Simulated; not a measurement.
**Magnetic state of GdB6 from several starts**

Wanted: the moments of GdB6 and the energy of each order that was tried.

Method: PBE with U = 6 eV on Gd f; plane-wave spin-polarised DFT, collinear, default PAW files, self-consistent single point.

**1. The starting structure**

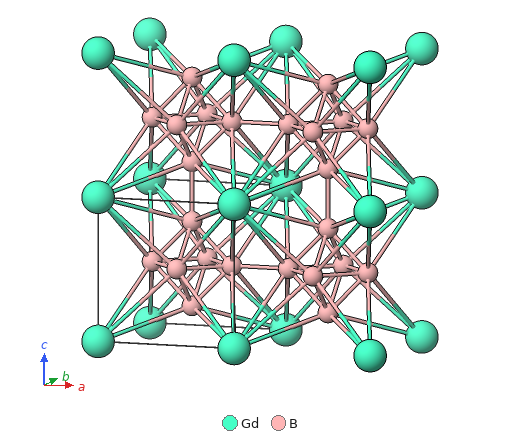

Start, viewed slightly off an axis; gadolinium teal, boron pink. 2×1×2 cells are drawn. Some periodic images of atoms are drawn too.

As a file:

```cif
data_structure
_symmetry_space_group_name_H-M 'Pm-3m'
_symmetry_Int_Tables_number 221
_cell_length_a 4.1120
_cell_length_b 4.1120
_cell_length_c 4.1120
_cell_angle_alpha 90.000
_cell_angle_beta 90.000
_cell_angle_gamma 90.000
_cell_volume 69.53
loop_
_atom_site_label
_atom_site_type_symbol
_atom_site_symmetry_multiplicity
_atom_site_Wyckoff_symbol
_atom_site_fract_x
_atom_site_fract_y
_atom_site_fract_z
_atom_site_occupancy
Gd1 Gd 1 a 0.00000 0.00000 0.00000 1
B1 B 6 f 0.20700 0.50000 0.50000 1
```

**2. Run 1 (ferro +)**

A self-consistent run from these starting moments shows which magnetic state they lead to.

All moments start parallel, the simplest order.

The input, input.yaml:

```yaml
crystal:
  lattice:
    - [4.112, 0.0, 0.0]
    - [0.0, 4.112, 0.0]
    - [0.0, 0.0, 4.112]
  atoms:
    - { symbol: Gd, position: [0.0, 0.0, 0.0], spin: 7.0 }
    - { symbol: B, position: [0.207, 0.5, 0.5] }
    - { symbol: B, position: [0.5, 0.207, 0.5] }
    - { symbol: B, position: [0.793, 0.5, 0.5] }
    - { symbol: B, position: [0.5, 0.793, 0.5] }
    - { symbol: B, position: [0.5, 0.5, 0.207] }
    - { symbol: B, position: [0.5, 0.5, 0.793] }
magnetization:
  spin_polarized: true
kpoints:
  mp_grid: { grid: [10, 10, 10] }
hamiltonian:
  xc: pbe
  hubbard: { sites: [{ species: Gd, l: f, u_eff: 6.0 }] }
scf:
  occupations: { method: fermi_dirac, width: 0.05 }
  lower_state_search: "off"
checkpoint:
  write: ground.run
  compress: false
  write_wavefunctions: false
  write_every: 100000
```

The run is started by

```sh
dft run input.yaml --threads 4 --pin off --max-ram 8192MiB --backend cpu --events-out ev --progress --plain --runs-dir out
```

Numbers of over 12 decimals in the logs are rounded to 6 here.

What it wrote:

```text
Gd: projections on atomic orbitals take those of the free atom [Kr 4d10] 4f7 5s2 5p6 5d1 6s2, of charge +0.00 (hamiltonian.pseudopotentials.projection_atoms); the dataset's partial waves leave at most 2.5e-4 of an orbital's norm unspanned inside its sphere
B: projections on atomic orbitals take those of the free atom [He] 2s2 2p1, of charge +0.00 (hamiltonian.pseudopotentials.projection_atoms); the dataset's partial waves leave at most 3.0e-9 of an orbital's norm unspanned inside its sphere
Engine: dft, aarch64-unknown-linux-gnu
Pseudopotentials: kind: paw
Pseudopotential: Gd, paw, valence charge 18, recommended cutoff 420 eV (normal), Gd.paw
Pseudopotential: B, paw, valence charge 3, recommended cutoff 420 eV (normal), B.paw
Functional definition: PBE
  parameter kappa = 0.804
  parameter beta = 0.066725
  exchange = pbe_x(kappa = kappa, mu = beta*pi^2/3)
  correlation = pbe_c(beta = beta)
Crystal: 7 atoms, lattice volume = 69.528 Å³
Basis set: ecut = 420 eV, 1357 PW (Γ)
Bands: 29, of which v1, the nominal top of the filled ones, is band 18 counted from 1 (17 counted from 0)
Symmetry: 48 space group operations
Space group: Pm-3m (ITA 221), of the structure as read, at distance tolerance 4.1e-5 Å
Magnetic group: BNS 221.92 (UNI 1594), of the structure as read, at distance tolerance 4.1e-5 Å
k-points: 56 of 1000
Non-local potential: Gd, projectors of the file, l = 0: 3, l = 1: 2, l = 2: 2, l = 3: 3
Non-local potential: B, projectors of the file, l = 0: 2, l = 1: 2, l = 2: 1
PAW form: soft (Blöchl's): semilocal exchange-correlation on the pseudo side does not see the compensation charge
PAW one-centre angular grid: Gd, 590 points (default); XC on 64 Gauss nodes
PAW one-centre angular grid: B, 110 points (default); XC on 64 Gauss nodes
Initial density: superposition of atomic densities (chi_scale 0.1, normalization cell, long waves kept (reshape's long-wave potential 0.00 eV rms))
Starting moments: Σ|m| = 7 μB on 1 of 7 sites
Initial wavefunctions: pseudopotential atomic-orbital guess
Functional: x = pbe(κ = 0.804, μ = 0.219515), c = pbe(β = 0.066725)
SCF iter   1: F=—  HF=-10272.495589 eV  |F-HF|=—  |Δ(HF+E_count)|=         —  Δρ=2.11e-1 (↑1.68e-1 ↓2.11e-1)  dr2=1.54e1  dr2_m=2.16e1  M=7.213 μB ∫|m|=7.270 μB  β_m=1.00  ethr=3.10e-3  ⟨swp⟩=6.3  Hψ=15250  notcnv=0
preconditioner: auto → Kerker (q_TF=auto, 2.445 Å⁻¹)  [metal: Δε(μ)=0.052 eV  Ē_g=13.590 eV  σ=0.050 eV  W_gap=0.26  n_scr=18 (ndim 8)  ℏωp=26.0 eV  f_vac=0.000  D(μ)=0.73/eV (n_scr^D=0)]
spin=Collinear: Kerker preconditioning applied to the charge; magnetization (m = ρ↑ − ρ↓) channel mixes plain (no charge-response kernel on spin).
SCF iter   2: F=—  HF=-10266.640561 eV  |F-HF|=—  |Δ(HF+E_count)|=    5.86e0  Δρ=4.33e-2 (↑3.46e-2 ↓4.33e-2)  dr2=9.03e0  dr2_m=1.46e-1  M=7.093 μB ∫|m|=7.159 μB  β_m=1.00  ethr=3.10e-3  ⟨swp⟩=3.1  Hψ=7924  notcnv=0  defer=251
SCF iter   3: F=—  HF=-10266.654977 eV  |F-HF|=—  |Δ(HF+E_count)|=   1.44e-2  Δρ=1.10e-2 (↑9.24e-3 ↓1.10e-2)  dr2=1.95e-1  dr2_m=1.39e-3  M=7.020 μB ∫|m|=7.114 μB  β_m=0.30  ethr=3.10e-3  ⟨swp⟩=4.3  Hψ=8987  notcnv=0  defer=312
SCF iter   4: F=—  HF=-10268.602761 eV  |F-HF|=—  |Δ(HF+E_count)|=    1.95e0  Δρ=5.37e-3 (↑5.03e-3 ↓5.37e-3)  dr2=1.32e-1  dr2_m=3.35e-3  M=7.082 μB ∫|m|=7.160 μB  β_m=1.00  ethr=5.41e-4  ⟨swp⟩=3.8  Hψ=8357  notcnv=0  defer=255
SCF iter   5: F=—  HF=-10269.478424 eV  |F-HF|=—  |Δ(HF+E_count)|=   8.76e-1  Δρ=4.16e-3 (↑3.62e-3 ↓4.16e-3)  dr2=3.04e-2  dr2_m=7.14e-4  M=7.089 μB ∫|m|=7.169 μB  β_m=1.00  ethr=3.68e-4  ⟨swp⟩=3.5  Hψ=7226  notcnv=0  defer=248
SCF iter   6: F=—  HF=-10269.914671 eV  |F-HF|=—  |Δ(HF+E_count)|=   4.36e-1  Δρ=1.23e-3 (↑8.76e-4 ↓1.23e-3)  dr2=2.61e-3  dr2_m=3.08e-4  M=7.091 μB ∫|m|=7.170 μB  β_m=0.30  ethr=8.43e-5  ⟨swp⟩=2.5  Hψ=6369  notcnv=0  defer=242
Mixer restart at iter 6: flushing history
spin-set hold released at iteration 6 (site moments contracting): the magnetisation degrees of freedom join the quasi-Newton model from the next iteration; the mixer history was flushed
SCF iter   7: F=—  HF=-10270.115006 eV  |F-HF|=—  |Δ(HF+E_count)|=   2.00e-1  Δρ=1.35e-3 (↑6.69e-4 ↓1.35e-3)  dr2=1.59e-3  dr2_m=3.63e-4  M=7.093 μB ∫|m|=7.170 μB  β_m=0.65  ethr=7.26e-6  ⟨swp⟩=2.1  Hψ=5551  notcnv=0  defer=240
SCF iter   8: F=—  HF=-10270.316892 eV  |F-HF|=—  |Δ(HF+E_count)|=   2.02e-1  Δρ=1.43e-3 (↑1.43e-3 ↓2.94e-4)  dr2=1.59e-3  dr2_m=2.91e-4  M=7.102 μB ∫|m|=7.175 μB  β_m=0.58  ethr=4.42e-6  ⟨swp⟩=2.5  Hψ=6460  notcnv=0  defer=240
SCF iter   9: F=—  HF=-10270.315884 eV  |F-HF|=—  |Δ(HF+E_count)|=   1.01e-3  Δρ=4.00e-4 (↑4.00e-4 ↓2.54e-4)  dr2=9.00e-5  dr2_m=5.54e-5  M=7.102 μB ∫|m|=7.176 μB  β_m=0.79  ethr=4.42e-6  ⟨swp⟩=2.1  Hψ=5544  notcnv=0  defer=246
SCF iter  10: F=—  HF=-10270.315941 eV  |F-HF|=—  |Δ(HF+E_count)|=   5.70e-5  Δρ=1.42e-4 (↑1.42e-4 ↓8.53e-5)  dr2=2.57e-5  dr2_m=4.24e-6  M=7.103 μB ∫|m|=7.178 μB  β_m=0.89  ethr=2.50e-7  ⟨swp⟩=2.0  Hψ=4748  notcnv=0  defer=242
SCF iter  11: F=—  HF=-10270.315939 eV  |F-HF|=—  |Δ(HF+E_count)|=   1.47e-6  Δρ=1.99e-5 (↑1.71e-5 ↓1.99e-5)  dr2=1.14e-6  dr2_m=5.37e-8  M=7.104 μB ∫|m|=7.179 μB  β_m=0.95  ethr=7.13e-8  ⟨swp⟩=2.2  Hψ=4059  notcnv=0  defer=242
SCF iter  12: F=-10270.315940 eV  HF=-10270.315940 eV  |F-HF|=1.49e-8  |Δ(HF+E_count)|=   4.58e-7  Δρ=6.83e-6 (↑3.99e-6 ↓6.83e-6)  dr2=5.40e-8  dr2_m=5.74e-9  M=7.104 μB ∫|m|=7.179 μB  ethr=2.78e-10  ⟨swp⟩=1.4  Hψ=8664  notcnv=0
SCF 1 converged in 12 iterations: F = -10270.315940 eV  dr2 = 5.40e-8
  greatest PAW one-centre occupation: 0.998 electrons in one spin orbital (limit 2), on the Gd atom at site 0 (counted from 0), in its partial waves of l = 0
SCF converged after 12 iterations
Magnetization: 7.1039 μB (21.5519 up, 14.4481 down)
Absolute magnetization: 7.1790 μB (∫|ρ↑−ρ↓|, with the PAW one-centre terms)
Spin contamination: 0.0126 ħ² per cell (⟨S²⟩ above its minimum at these occupations)
Per-site moments (μB) at R_I (Å): [(7.044262, 1.249731), (-0.00351939, 0.702227), (-0.00351939, 0.702227), (-0.00351939, 0.702227), (-0.00351939, 0.702227), (-0.00351939, 0.702227), (-0.00351939, 0.702227)]
Free energy (F): -10270.315940 eV
Harris-Foulkes:  -10270.315940 eV  (|F-HF|=1.49e-8)
Internal energy: -10270.309383 eV  (E = F + TS)
E sigma→0 (E₀):  -10270.312661 eV
Entropy (-TS):   -0.006557 eV (-0.937 meV/atom)
Fermi energy:    12.824257 eV
--- Per-component energies (eV) ---
  E_band       = 20.120725
  E_kinetic    = 708.627335
  E_local      = -2223.940000  (includes V_loc(G=0)·N_el)
  E_nonlocal   = 355.231285
  E_hartree    = 903.406792
  E_xc         = -430.898463
  E_vxc        = -487.961427  (∫ρ·V_xc dr)
  E_hubbard    = 0.134002  (on-site DFT+U / exact-exchange correction)
  E_vhub       = -20.846863  (the Hubbard potential's part of the band-sum identity)
  E_paw        = -6919.930000  (= ΣΔE_a)
  E_vpaw       = -117.800948  (= ΣTr[D̂ρ^β])
  E_aug_tail   = -0.000016  (compensation charges beyond the density's cutoff)
  E_ewald      = -2662.940319
  E_smearing   = -0.006557  (= −TS)
  E_closure    = 0.000000  (closes the sum)
  Σ components = -10270.315940   (vs F -10270.315940, Δ=0.00e0)
Occupation matrices written to <dir>
```

Wall time 5.4 s (4 threads of Arm Neoverse V2, shared host); peak memory 0.52 GiB; 18 s of CPU time.

Site moment by atom:

```
atom  site moment (μB)
 Gd1              7.04
  B2              0.00
  B3              0.00
  B4              0.00
  B5              0.00
  B6              0.00
  B7              0.00
```

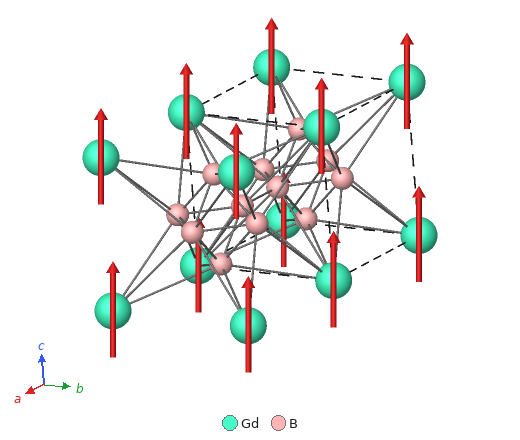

Site moment as arrows, the longest 7.04 μB. Up and down stand for the sign. Arrows give size and sign along the axis of quantisation, drawn up and down the page. 2×1×1 cells are drawn. Some periodic images of atoms are drawn too.

The run ends ferromagnetic, with moments up to 7.04 μB.

**3. Start 2: antiferro q=(1/2,1/2,1/2) +−**

Wavevectors q are in fractions of the reciprocal vectors of the first cell as typed.

Opposed moments come next; the k mesh has the same density, so that energies compare.

This order needs a doubled cell of 14 atoms.

input.yaml, the sections that differ from step 2:

```yaml
crystal:
  lattice:
    - [8.224, 0.0, 0.0]
    - [4.112, 4.112, 0.0]
    - [4.112, 0.0, 4.112]
  atoms:
    - { symbol: Gd, position: [0.0, 0.0, 0.0], spin: 7.0 }
    - { symbol: Gd, position: [0.5, 0.0, 0.0], spin: -7.0 }
    - { symbol: B, position: [0.6035, 0.5, 0.5] }
    - { symbol: B, position: [0.1035, 0.5, 0.5] }
    - { symbol: B, position: [0.8965, 0.207, 0.5] }
    - { symbol: B, position: [0.3965, 0.207, 0.5] }
    - { symbol: B, position: [0.8965, 0.5, 0.5] }
    - { symbol: B, position: [0.3965, 0.5, 0.5] }
    - { symbol: B, position: [0.6035, 0.793, 0.5] }
    - { symbol: B, position: [0.1035, 0.793, 0.5] }
    - { symbol: B, position: [0.8965, 0.5, 0.207] }
    - { symbol: B, position: [0.3965, 0.5, 0.207] }
    - { symbol: B, position: [0.6035, 0.5, 0.793] }
    - { symbol: B, position: [0.1035, 0.5, 0.793] }
kpoints:
  mp_grid: { grid: [5, 10, 10] }
# magnetization, hamiltonian, scf, checkpoint: as in step 2
```

What it wrote:

```text
[...]
Crystal: 14 atoms, lattice volume = 139.056 Å³
Basis set: ecut = 420 eV, 2733 PW (Γ)
Bands: 57, of which v1, the nominal top of the filled ones, is band 36 counted from 1 (35 counted from 0)
Symmetry: 48 space group operations
[...]
k-points: 28 of 500
[...]
Starting moments: Σ|m| = 14 μB on 2 of 14 sites
Starting magnetic order: antiferromagnet; a translation exchanges its spin sublattices: spin-degenerate at every k-point
[...]
SCF iter   1: F=—  HF=-20545.082249 eV  |F-HF|=—  |Δ(HF+E_count)|=         —  Δρ=1.91e-1 (↑1.91e-1 ↓1.91e-1)  dr2=3.06e1  dr2_m=4.32e1  M=0.000 μB ∫|m|=14.406 μB  β_m=1.00  ethr=3.10e-3  ⟨swp⟩=6.0  Hψ=7098  notcnv=0  defer=42
[...]
SCF iter  13: F=-20540.645925 eV  HF=-20540.645925 eV  |F-HF|=4.46e-9  |Δ(HF+E_count)|=   5.63e-8  Δρ=1.16e-6 (↑1.16e-6 ↓1.16e-6)  dr2=6.89e-9  dr2_m=9.80e-11  M=0.000 μB ∫|m|=14.390 μB  ethr=1.39e-10  ⟨swp⟩=3.0  Hψ=3171  notcnv=0
SCF 1 converged in 13 iterations: F = -20540.645925 eV  dr2 = 6.89e-9
[...]
SCF converged after 13 iterations
Magnetization: 0.0000 μB (36.0000 up, 36.0000 down)
Absolute magnetization: 14.3906 μB (∫|ρ↑−ρ↓|, with the PAW one-centre terms)
[...]
Per-site moments (μB) at R_I (Å): [(7.062874, 1.249731), (-7.062874, 1.249731), (2.018609381409396e-18, 0.702227), (-4.040500517688983e-17, 0.702227), (-1.745991202241835e-16, 0.702227), (2.3975394623109217e-16, 0.702227), (-5.848005020624854e-17, 0.702227), (1.1281195556222503e-16, 0.702227), (1.1449896392099549e-16, 0.702227), (-2.303447863541805e-16, 0.702227), (2.0994977039278433e-16, 0.702227), (1.7971356366535075e-16, 0.702227), (-1.0891628056382579e-17, 0.702227), (1.0833282458285845e-16, 0.702227)]
Free energy (F): -20540.645925 eV
[...]
Internal energy: -20540.631468 eV  (E = F + TS)
E sigma→0 (E₀):  -20540.638697 eV
Entropy (-TS):   -0.014457 eV (-1.033 meV/atom)
Fermi energy:    12.813444 eV
[...]
Occupation matrices written to <dir>
```

Elapsed: 5.7 s, on 4 threads; peak memory 0.87 GiB; 21 s of CPU time.

Site moment by atom:

```
atom  site moment (μB)
 Gd1              7.06
 Gd2             -7.06
  B3              0.00
  B4              0.00
  B5              0.00
  B6              0.00
  B7              0.00
  B8              0.00
  B9              0.00
 B10              0.00
 B11              0.00
 B12              0.00
 B13              0.00
 B14              0.00
```

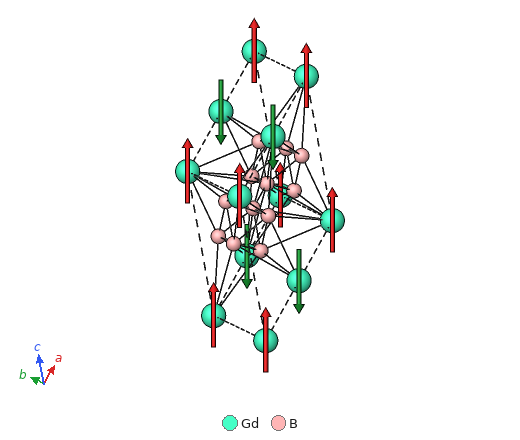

Site moment as arrows, the longest 7.06 μB. Up and down stand for the sign. Arrows give size and sign along the axis of quantisation, drawn up and down the page. The two directions have two colours. Bonds to atoms that aren't drawn are left out. Some periodic images of atoms are drawn too.

The run ends antiferromagnetic, with moments up to 7.06 μB, 1.00 meV an atom below the first run in free energy.

**4. Start 3: antiferro q=(0,0,1/2) +−**

The density is converged from the given moments; the state reached depends on that start.

The cell is doubled to 14 atoms to hold this order.

This run holds the same structure in another cell (a 8.224 → 4.112 Å, b 5.815 → 4.112 Å, c 5.815 → 8.224 Å, α 60.0 → 90.0°, β 45.0 → 90.0°, γ 45.0 → 90.0°).

input.yaml, the sections that differ from step 3:

```yaml
crystal:
  lattice:
    - [4.112, 0.0, 0.0]
    - [0.0, 4.112, 0.0]
    - [0.0, 0.0, 8.224]
  atoms:
    - { symbol: Gd, position: [0.0, 0.0, 0.0], spin: 7.0 }
    - { symbol: Gd, position: [0.0, 0.0, 0.5], spin: -7.0 }
    - { symbol: B, position: [0.207, 0.5, 0.25] }
    - { symbol: B, position: [0.207, 0.5, 0.75] }
    - { symbol: B, position: [0.5, 0.207, 0.25] }
    - { symbol: B, position: [0.5, 0.207, 0.75] }
    - { symbol: B, position: [0.793, 0.5, 0.25] }
    - { symbol: B, position: [0.793, 0.5, 0.75] }
    - { symbol: B, position: [0.5, 0.793, 0.25] }
    - { symbol: B, position: [0.5, 0.793, 0.75] }
    - { symbol: B, position: [0.5, 0.5, 0.1035] }
    - { symbol: B, position: [0.5, 0.5, 0.6035] }
    - { symbol: B, position: [0.5, 0.5, 0.3965] }
    - { symbol: B, position: [0.5, 0.5, 0.8965] }
kpoints:
  mp_grid: { grid: [10, 10, 5] }
# magnetization, hamiltonian, scf, checkpoint: as in step 3
```

What it wrote:

```text
[...]
Crystal: 14 atoms, lattice volume = 139.056 Å³
Basis set: ecut = 420 eV, 2699 PW (Γ)
Bands: 57, of which v1, the nominal top of the filled ones, is band 36 counted from 1 (35 counted from 0)
Symmetry: 16 space group operations
[...]
k-points: 63 of 500
[...]
Starting moments: Σ|m| = 14 μB on 2 of 14 sites
[...]
Free energy (F): -20540.647820 eV
[...]
Internal energy: -20540.634179 eV  (E = F + TS)
E sigma→0 (E₀):  -20540.641000 eV
Entropy (-TS):   -0.013641 eV (-0.974 meV/atom)
Fermi energy:    12.826602 eV
[...]
Occupation matrices written to <dir>
[key lines of the parts left out:]
SCF converged after 13 iterations
Magnetization: 0.0000 μB (36.0000 up, 36.0000 down)
```

Elapsed: 14 s, on 4 threads; peak memory 1.2 GiB; 53 s of CPU time.

(Part 1 of 2 ends here.)

[Logs and program files are shortened in this print: banners, set-up blocks, solver, clock and traceback lines can be left out without a mark of their own.]

[Logs are printed without paths, hosts, clocks, repeated set-up lines and the standing remarks that a program may print on its own settings, such as how far it seeks lower states.]

[Hosts, paths, dates, database ids (printed as entryN), source tags and the programs' standing remarks are cut or masked in the printed files.]

[Where a cell is said to come from a database of computed structures, the database is the Materials Project.]
